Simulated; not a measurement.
CH4BCl: single-point calculation

CH4BCl, computed with RKS PBE-D4/def2-TZVPP.

The geometry comes from this level: PBE0-D4/def2-TZVP.

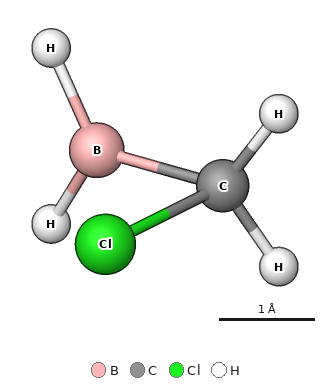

Fig. 1: The input geometry (ball-and-stick view, seen at a tilt). Bond lengths as drawn: B–C 1.56 Å, B–H 1.19 Å, C–Cl 1.83 Å and C–H 1.09 Å.

Results in brief

```json
{"quantity": "outcome", "value": "converged"}
{"quantity": "total energy", "value": "−14293.7264 eV"}
{"quantity": "mean-field energy", "value": "−14293.6189 eV"}
{"quantity": "dispersion energy", "value": "−0.1074 eV"}
{"quantity": "SCF solution under orbital rotations", "value": "stable"}
{"quantity": "hardware", "value": "2 threads of Arm Neoverse V1, 95 GiB of memory available, shared host"}
{"quantity": "wall time", "value": "1.6 s (CPU time 3 s)"}
{"quantity": "peak memory", "value": "0.15 GiB"}
```

The input
```yaml
crystal:
  periodic: [false, false, false]
  atoms:
    - {symbol: B, position_ang: [-0.793689, -0.067135, -0.723504]}
    - {symbol: C, position_ang: [0.352159, -0.192599, 0.323403]}
    - {symbol: Cl, position_ang: [-0.165660, 1.540592, 0.586757]}
    - {symbol: H, position_ang: [-1.905422, -0.360366, -0.405531]}
    - {symbol: H, position_ang: [-0.528623, 0.268537, -1.837106]}
    - {symbol: H, position_ang: [1.392737, -0.176246, 0.014078]}
    - {symbol: H, position_ang: [0.196394, -0.722682, 1.258017]}
basis:
  gaussian: {orbitals: def2-TZVPP}
hamiltonian: {xc: pbe, dispersion: d4}
```

Command:
```bash
dft run in.yaml --threads 2 --pin off --events-out ev --progress --plain --max-ram 4352MiB
```

Log
```
Functional definition: PBE
  name "PBE"
  cite "Perdew, Burke & Ernzerhof, Phys. Rev. Lett. 77, 3865 (1996) doi:10.1103/PhysRevLett.77.3865"
  parent pbe
  parameter kappa = 0.804
  parameter beta = 0.06672455060314922
  exchange = pbe_x(kappa = kappa, mu = beta*pi^2/3)
  correlation = pbe_c(beta = beta)
879 factors; their error is unknown
mean field evaluation 1: about -14283.0549 eV, gradient 6.5e1 eV
mean field evaluation 2: about -14259.5666 eV, gradient 1.1e2 eV
mean field evaluation 4: about -14293.5904 eV, gradient 4.7e0 eV
mean field evaluation 8: about -14293.6412 eV, gradient 4.8e-2 eV
mean field evaluation 16: about -14293.6189 eV, gradient 9.1e-5 eV
mean field -14293.61890016 eV, -525.2808060179 hartree, gradient 1.3e-5 eV, S^2 0.000000; 0 other end points of the search recorded, 0 dependent functions left out
reference -14293.61893763 eV, -525.2808073950 hartree; 16, 16 occupied and 144, 144 virtual orbitals, 879 factors
Total energy: -14293.72637094 eV, -525.2847554962 hartree
```
